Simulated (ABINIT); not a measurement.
**Run report: WS2, geometry relaxation (part 1 of 4)**

System: WS2 (P-6m2, 3 atoms in the cell).
Method: Kohn-Sham DFT of a periodic cell, PBEsol, JTH PAW PBE v2.0, no spin polarisation (ABINIT 10.8.3).

The structure derives from a Materials Project entry.

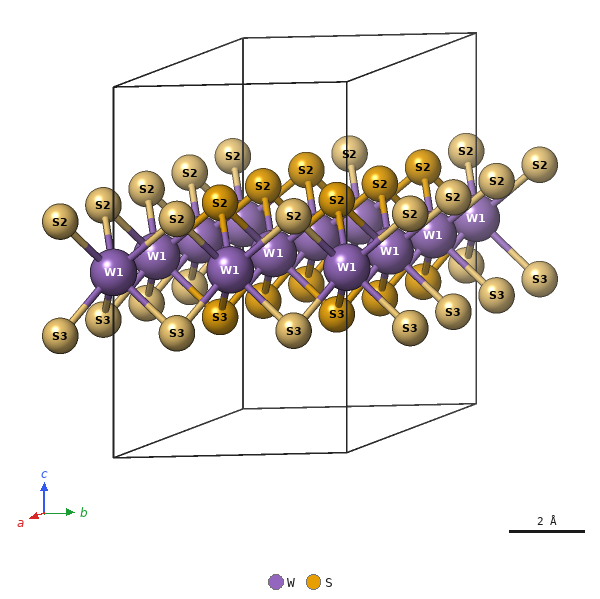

The structure as given in the input (ball-and-stick view of the 3 × 2 repeat of the cell, with the vacuum cut short, seen slightly off an axis; neighbours outside the cell are drawn fainter; atoms are numbered from 1 in the order of the input). An atom can appear more than once, as a periodic image.

### The input
```
# Pseudopotentials
pp_dirpath "./"
pseudos "W.GGA_PBE-JTH.xml, S.GGA_PBE-JTH.xml"

# Structure
acell 3*1.0
rprim
     6.0159740246     0.0000000000     0.0000000000
    -3.0079870123     5.2099863337     0.0000000000
     0.0000000000     0.0000000000    32.0319498662
ntypat 2
znucl 74 16
natom 3
typat 1 2 2
xcart
     0.0000000000     0.0000000000     0.0000000000
    -0.0000000003     3.4733242226     2.9469557240
    -0.0000000003     3.4733242226    29.0849941422
chkprim 0
chksymtnons 0
tolsym 1.0e-6

# Plane-wave basis
ecut 20.0
pawecutdg 40.0
pawxcdev 0
pawovlp -1

# k points
kptopt 1
ngkpt 8 8 2
nshiftk 1
shiftk 0.0 0.0 0.0

# Exchange and correlation
ixc -116133

# Bands and occupations
nband 17
occopt 3
tsmear 0.00183747

# SCF cycle
nstep 100
tolvrs 1.0e-9

# Output
iomode 3
prtwf 0
prtden 0
prteig 0
prtebands 0

# Relaxation
ionmov 2
ntime 60
tolmxf 5.0e-5
optcell 2
dilatmx 1.08
ecutsm 0.5
```

Machine: 1 thread of Arm Neoverse V2, 24 GiB of memory available, shared host.

Launch command:
```bash
abinit run.abi > log 2>&1
```

### What the program printed
```
.Version 10.8.3 of ABINIT
 Symmetries : space group P-6 m 2 (#187); Bravais hP (primitive hexag.)
================================================================================
 Values of the parameters that define the memory need of the present run
     intxc =       0    ionmov =       2      iscf =      17    lmnmax =      18
     lnmax =       6     mgfft =     144  mpssoang =       3    mqgrid =    9850
     natom =       3  nloc_mem =       2    nspden =       1   nspinor =       1
    nsppol =       1      nsym =      12    n1xccc =       1    ntypat =       2
    occopt =       3   xclevel =       2
       mpw =        5463          nfft =      129600          nkpt =          20
 PAW method is used; the additional fine FFT grid is defined by:
   mgfftf=       200    nfftf =    320000
================================================================================
================================================================================

--------------------------------------------------------------------------------
------------- Echo of variables that govern the present computation ------------
--------------------------------------------------------------------------------
 -outvars: echo values of preprocessed input variables --------
            acell      1.0000000000E+00  1.0000000000E+00  1.0000000000E+00 Bohr
              amu      1.83850000E+02  3.20660000E+01
          chkprim           0
      chksymtnons           0
          dilatmx      1.08000000E+00
             ecut      2.00000000E+01 Hartree
           ecutsm      5.00000000E-01 Hartree
           ionmov           2
              ixc     -116133
         kptrlatt        8    0    0      0    8    0      0    0    2
          kptrlen      4.81277922E+01
            natom           3
            nband          17
            ngfft          30      30     144
          ngfftdg          40      40     200
             nkpt          20
            nstep         100
             nsym          12
            ntime          60
           ntypat           2
           occopt           3
          optcell           2
        pawecutdg      4.00000000E+01 Hartree
          pawovlp     -1.0000000000E+00
         pawxcdev           0
           prtden           0
        prtebands           0
           prteig           0
            prtwf           0
            rprim      6.0159740246E+00  0.0000000000E+00  0.0000000000E+00
                      -3.0079870123E+00  5.2099863337E+00  0.0000000000E+00
                       0.0000000000E+00  0.0000000000E+00  3.2031949866E+01
          spgroup         187
           tolsym      1.00000000E-06
           tolvrs      1.00000000E-09
           tsmear      1.83747000E-03 Hartree
            typat      1  2  2
           useylm           1
           xangst      0.0000000000E+00  0.0000000000E+00  0.0000000000E+00
                       9.7761040294E-17  1.8380040234E+00  1.5594618096E+00
                       9.7761040294E-17  1.8380040234E+00  1.5391116069E+01
            xcart      0.0000000000E+00  0.0000000000E+00  0.0000000000E+00
                       1.8474159194E-16  3.4733242225E+00  2.9469557240E+00
                       1.8474159194E-16  3.4733242225E+00  2.9084994142E+01
             xred      0.0000000000E+00  0.0000000000E+00  0.0000000000E+00
                       3.3333333333E-01  6.6666666667E-01  9.2000510000E-02
                       3.3333333333E-01  6.6666666667E-01  9.0799949000E-01
            znucl       74.00000   16.00000

================================================================================

 chkinp: Checking input parameters for consistency.

================================================================================
== DATASET  1 ==================================================================

--- !DatasetInfo
iteration_state: {dtset: 1, }
dimensions: {natom: 3, nkpt: 20, mband: 17, nsppol: 1, nspinor: 1, nspden: 1, mpw: 5463, }
cutoff_energies: {ecut:  20.0, pawecutdg:  40.0, }
electrons: {nelect:   2.60000000E+01, charge:   0.00000000E+00, occopt:   3.00000000E+00, tsmear:   1.83747000E-03, }
meta: {optdriver: 0, ionmov: 2, optcell: 2, iscf: 17, paral_kgb: 0, }
...

 Real(R)+Recip(G) space primitive vectors, cartesian coordinates (Bohr,Bohr^-1):
 R(1)=  6.0159740  0.0000000  0.0000000  G(1)=  0.1662241  0.0959695  0.0000000
 R(2)= -3.0079870  5.2099863  0.0000000  G(2)=  0.0000000  0.1919391  0.0000000
 R(3)=  0.0000000  0.0000000 32.0319499  G(3)=  0.0000000  0.0000000  0.0312188
 Unit cell volume ucvol=  1.0039820E+03 bohr^3
 Angles (23,13,12)=  9.00000000E+01  9.00000000E+01  1.20000000E+02 degrees

 Coarse grid specifications (used for wave-functions):

 getcut: wavevector=  0.0000  0.0000  0.0000  ngfft=  30  30 144
         ecut(hartree)=     23.328   => boxcut(ratio)=   2.06764

 Fine grid specifications (used for densities):

 getcut: wavevector=  0.0000  0.0000  0.0000  ngfft=  40  40 200
         ecut(hartree)=     46.656   => boxcut(ratio)=   2.03062

--- Pseudopotential description ------------------------------------------------
- pspini: atom type   1  psp file is ./W.GGA_PBE-JTH.xml
 Pseudopotential format is: paw10
 basis_size (lnmax)=  6 (lmn_size= 18), orbitals=   0   0   1   1   2   2
 Spheres core radius: rc_sph= 2.41188978
 Shapefunction is BESSEL type: shapef(r,l)=aa(1,l)*jl(q(1,l)*r)+aa(2,l)*jl(q(2,l)*r)
 Radius for shape functions =  2.10354610
 Compensation charge density is not taken into account in XC energy/potential

- pspini: atom type   2  psp file is ./S.GGA_PBE-JTH.xml
 Pseudopotential format is: paw10
 basis_size (lnmax)=  4 (lmn_size=  8), orbitals=   0   0   1   1
 Spheres core radius: rc_sph= 1.90380259
 Shapefunction is SIN type: shapef(r)=[sin(pi*r/rshp)/(pi*r/rshp)]**2
 Radius for shape functions =  1.40128485
 Compensation charge density is not taken into account in XC energy/potential

   1.39209700E+03                                ecore*ucvol(ha*bohr**3)
--------------------------------------------------------------------------------

================================================================================

=== [ionmov= 2] Broyden-Fletcher-Goldfarb-Shanno method (forces)
================================================================================

--- Iteration: ( 1/60) Internal Cycle: (1/1)
--------------------------------------------------------------------------------

---SELF-CONSISTENT-FIELD CONVERGENCE--------------------------------------------

--- !BeginCycle
iteration_state: {dtset: 1, itime: 1, icycle: 1, }
solver: {iscf: 17, nstep: 100, nline: 4, wfoptalg: 10, }
tolerances: {tolvrs: 1.00E-09, }
...

     iter   Etot(hartree)      deltaE(h)  residm     nres2
 ETOT  1  -85.235034735730    -8.524E+01 9.416E+00 2.723E+01
 ETOT  2  -89.978563976440    -4.744E+00 3.576E-02 5.038E+01
 ETOT  3  -89.834296963466     1.443E-01 2.254E-02 9.550E+00
 ETOT  4  -89.810991497664     2.331E-02 1.208E-02 1.587E+00
 ETOT  5  -89.805334249467     5.657E-03 1.328E-03 1.359E-01
 ETOT  6  -89.804666618203     6.676E-04 5.516E-04 7.889E-02
 ETOT  7  -89.803882292594     7.843E-04 8.132E-04 1.978E-02
 ETOT  8  -89.803761986298     1.203E-04 1.930E-04 1.150E-02
 ETOT  9  -89.803559776354     2.022E-04 4.777E-04 6.573E-03
 ETOT 10  -89.803355747738     2.040E-04 1.096E-04 3.933E-03
 ETOT 11  -89.803230089590     1.257E-04 2.144E-04 3.042E-03
 ETOT 12  -89.803017567085     2.125E-04 6.210E-05 1.962E-03
 ETOT 13  -89.802935449354     8.212E-05 9.054E-05 1.622E-03
 ETOT 14  -89.802820505461     1.149E-04 3.402E-05 1.219E-03
 ETOT 15  -89.802747636961     7.287E-05 3.833E-05 9.860E-04
 ETOT 16  -89.802686691290     6.095E-05 1.836E-05 7.893E-04
 ETOT 17  -89.802655723863     3.097E-05 2.047E-05 6.826E-04
 ETOT 18  -89.802583937222     7.179E-05 9.651E-06 4.329E-04
 ETOT 19  -89.802563029094     2.091E-05 1.100E-05 3.409E-04
 ETOT 20  -89.802561824556     1.205E-06 4.568E-06 2.727E-05
 ETOT 21  -89.802571881223    -1.006E-05 6.194E-06 1.586E-05
 ETOT 22  -89.802590453407    -1.857E-05 2.506E-06 1.820E-06
 ETOT 23  -89.802592390253    -1.937E-06 3.498E-06 3.411E-07
 ETOT 24  -89.802592590055    -1.998E-07 1.392E-06 4.009E-08
 ETOT 25  -89.802592599668    -9.613E-09 1.962E-06 6.735E-08
 ETOT 26  -89.802592645638    -4.597E-08 7.821E-07 1.260E-08
 ETOT 27  -89.802592651601    -5.963E-09 1.104E-06 3.326E-09
 ETOT 28  -89.802592651790    -1.888E-10 4.378E-07 2.301E-09
 ETOT 29  -89.802592652909    -1.119E-09 6.192E-07 1.867E-09
 ETOT 30  -89.802592653267    -3.585E-10 2.458E-07 1.100E-09
 ETOT 31  -89.802592654373    -1.106E-09 3.468E-07 5.132E-10

 At SCF step   31       nres2   =  5.13E-10 < tolvrs=  1.00E-09 =>converged.

 Cartesian components of stress tensor (hartree/bohr^3)
  sigma(1 1)=  4.22646275E-05  sigma(3 2)=  0.00000000E+00
  sigma(2 2)=  4.22646276E-05  sigma(3 1)=  0.00000000E+00
  sigma(3 3)=  9.14681886E-06  sigma(2 1)=  0.00000000E+00

--- !ResultsGS
iteration_state: {dtset: 1, itime: 1, icycle: 1, }
comment   : Summary of ground state results
lattice_vectors:
- [  6.0159740,   0.0000000,   0.0000000, ]
- [ -3.0079870,   5.2099863,   0.0000000, ]
- [  0.0000000,   0.0000000,  32.0319499, ]
lattice_lengths: [   6.01597,    6.01597,   32.03195, ]
lattice_angles: [ 90.000,  90.000, 120.000, ] # degrees, (23, 13, 12)
lattice_volume:   1.0039820E+03
convergence: {deltae: -1.106E-09, res2:  5.132E-10, residm:  3.468E-07, diffor: null, }
etotal    :  -8.98025927E+01
entropy   :   0.00000000E+00
fermie    :  -1.09555724E-02
cartesian_stress_tensor: # hartree/bohr^3
- [  4.22646275E-05,   0.00000000E+00,   0.00000000E+00, ]
- [  0.00000000E+00,   4.22646276E-05,   0.00000000E+00, ]
- [  0.00000000E+00,   0.00000000E+00,   9.14681886E-06, ]
pressure_GPa:  -9.1868E-01
xred      :
- [  0.0000E+00,   0.0000E+00,   0.0000E+00,  W]
- [  3.3333E-01,   6.6667E-01,   9.2001E-02,  S]
- [  3.3333E-01,   6.6667E-01,   9.0800E-01,  S]
cartesian_forces: # hartree/bohr
- [ -1.04435937E-27,  -5.34051317E-28,  -0.00000000E+00, ]
- [  4.77421427E-28,   1.37819695E-28,  -1.68654876E-03, ]
- [  5.66937945E-28,   3.96231622E-28,   1.68654876E-03, ]
force_length_stats: {min:   1.17298649E-27, max:   1.68654876E-03, mean:   1.12436584E-03, }
...

 Integrated electronic density in atomic spheres:
 ------------------------------------------------
 Atom  Sphere_radius  Integrated_density
    1        2.41189         11.73455709
    2        1.90380          3.60072146
    3        1.90380          3.60072146

---OUTPUT-----------------------------------------------------------------------

 Cartesian coordinates (xcart) [bohr]
  0.00000000000000E+00  0.00000000000000E+00  0.00000000000000E+00
  1.84741591939079E-16  3.47332422246667E+00  2.94695572400000E+00
  1.84741591939079E-16  3.47332422246667E+00  2.90849941422000E+01
 Reduced coordinates (xred)
  0.00000000000000E+00  0.00000000000000E+00  0.00000000000000E+00
  3.33333333333333E-01  6.66666666666667E-01  9.20005100004736E-02
  3.33333333333333E-01  6.66666666666667E-01  9.07999489999526E-01
 Cartesian forces (fcart) [Ha/bohr]; max,rms= 1.68655E-03 7.95047E-04 (free atoms)
 -1.04435937195468E-27 -5.34051317165397E-28 -0.00000000000000E+00
  4.77421427179281E-28  1.37819694752360E-28 -1.68654875948653E-03
  5.66937944775396E-28  3.96231622413036E-28  1.68654875948653E-03
 Gradient of E wrt nuclear positions in reduced coordinates (gred)
  6.28283885402690E-27 -3.59019363087251E-28  0.00000000000000E+00
 -2.87215490469801E-27  7.18038726174504E-28  5.40234453107745E-02
 -3.41068394932889E-27 -3.59019363087251E-28 -5.40234453107745E-02
 Scale of Primitive Cell (acell) [bohr]
  1.00000000000000E+00  1.00000000000000E+00  1.00000000000000E+00
 Real space primitive translations (rprimd) [bohr]
  6.01597402460000E+00  0.00000000000000E+00  0.00000000000000E+00
 -3.00798701230000E+00  5.20998633370000E+00  0.00000000000000E+00
  0.00000000000000E+00  0.00000000000000E+00  3.20319498662000E+01
 Unitary Cell Volume (ucvol) [Bohr^3]=  1.00398196767356E+03
 Angles (23,13,12)= [degrees]
  9.00000000000000E+01  9.00000000000000E+01  1.20000000000528E+02
 Lengths [Bohr]
  6.01597402460000E+00  6.01597402450395E+00  3.20319498662000E+01
 Stress tensor in cartesian coordinates (strten) [Ha/bohr^3]
  4.22646275128578E-05  0.00000000000000E+00  0.00000000000000E+00
  0.00000000000000E+00  4.22646275734580E-05  0.00000000000000E+00
  0.00000000000000E+00  0.00000000000000E+00  9.14681885881411E-06
 Total energy (etotal) [Ha]= -8.98025926543728E+01

--- Iteration: ( 2/60) Internal Cycle: (1/1)
--------------------------------------------------------------------------------

---SELF-CONSISTENT-FIELD CONVERGENCE--------------------------------------------

--- !BeginCycle
iteration_state: {dtset: 1, itime: 2, icycle: 1, }
solver: {iscf: 17, nstep: 100, nline: 4, wfoptalg: 10, }
tolerances: {tolvrs: 1.00E-09, }
...

     iter   Etot(hartree)      deltaE(h)  residm     nres2
 ETOT  1  -89.807449668266    -8.981E+01 5.838E-02 4.623E-01
 ETOT  2  -89.804757157959     2.693E-03 9.242E-05 2.739E-01
 ETOT  3  -89.804048293395     7.089E-04 2.906E-05 2.855E-02
 ETOT  4  -89.803836376690     2.119E-04 1.855E-06 1.180E-02
 ETOT  5  -89.803706626492     1.298E-04 2.886E-07 7.275E-03
 ETOT  6  -89.803477327680     2.293E-04 2.967E-07 3.850E-03
 ETOT  7  -89.803359730166     1.176E-04 1.946E-07 3.169E-03
 ETOT  8  -89.803213720333     1.460E-04 1.311E-07 2.371E-03
 ETOT  9  -89.803058786552     1.549E-04 1.544E-07 1.719E-03
 ETOT 10  -89.802916162933     1.426E-04 2.322E-07 1.209E-03
 ETOT 11  -89.802807521057     1.086E-04 1.086E-07 8.451E-04
 ETOT 12  -89.802762532824     4.499E-05 5.482E-08 6.997E-04
 ETOT 13  -89.802721108006     4.142E-05 7.129E-08 5.631E-04
 ETOT 14  -89.802659966040     6.114E-05 1.373E-07 3.169E-04
 ETOT 15  -89.802653913215     6.053E-06 2.323E-08 2.774E-04
 ETOT 16  -89.802645988701     7.925E-06 5.822E-09 2.279E-04
 ETOT 17  -89.802659478126    -1.349E-05 2.439E-07 5.945E-05
 ETOT 18  -89.802677285054    -1.781E-05 3.340E-08 3.216E-05
 ETOT 19  -89.802676213034     1.072E-06 8.361E-09 2.812E-05
 ETOT 20  -89.802679957065    -3.744E-06 2.716E-09 2.195E-05
 ETOT 21  -89.802692610453    -1.265E-05 1.436E-08 7.478E-06
 ETOT 22  -89.802699091818    -6.481E-06 1.201E-08 2.641E-06
 ETOT 23  -89.802701096130    -2.004E-06 2.284E-09 1.639E-06
 ETOT 24  -89.802701702692    -6.066E-07 6.134E-10 6.556E-07
 ETOT 25  -89.802702177831    -4.751E-07 4.411E-09 1.264E-07
 ETOT 26  -89.802702302021    -1.242E-07 2.899E-09 7.694E-08
 ETOT 27  -89.802702384123    -8.210E-08 7.162E-10 1.457E-08
 ETOT 28  -89.802702380242     3.881E-09 8.266E-11 1.282E-08
 ETOT 29  -89.802702390079    -9.837E-09 2.106E-11 5.973E-09
 ETOT 30  -89.802702397512    -7.434E-09 1.873E-11 1.384E-09
 ETOT 31  -89.802702398016    -5.034E-10 1.844E-11 5.508E-10

 At SCF step   31       nres2   =  5.51E-10 < tolvrs=  1.00E-09 =>converged.

 Cartesian components of stress tensor (hartree/bohr^3)
  sigma(1 1)=  3.59756674E-05  sigma(3 2)=  0.00000000E+00
  sigma(2 2)=  3.59756675E-05  sigma(3 1)=  0.00000000E+00
  sigma(3 3)=  3.21266243E-06  sigma(2 1)=  0.00000000E+00
```

Time and hardware: the PBEsol cell relaxation behind this (3 atoms in its input) took 13 min (wall time) on one thread of Arm Neoverse V2. The machine was shared with other jobs, which can slow a run.
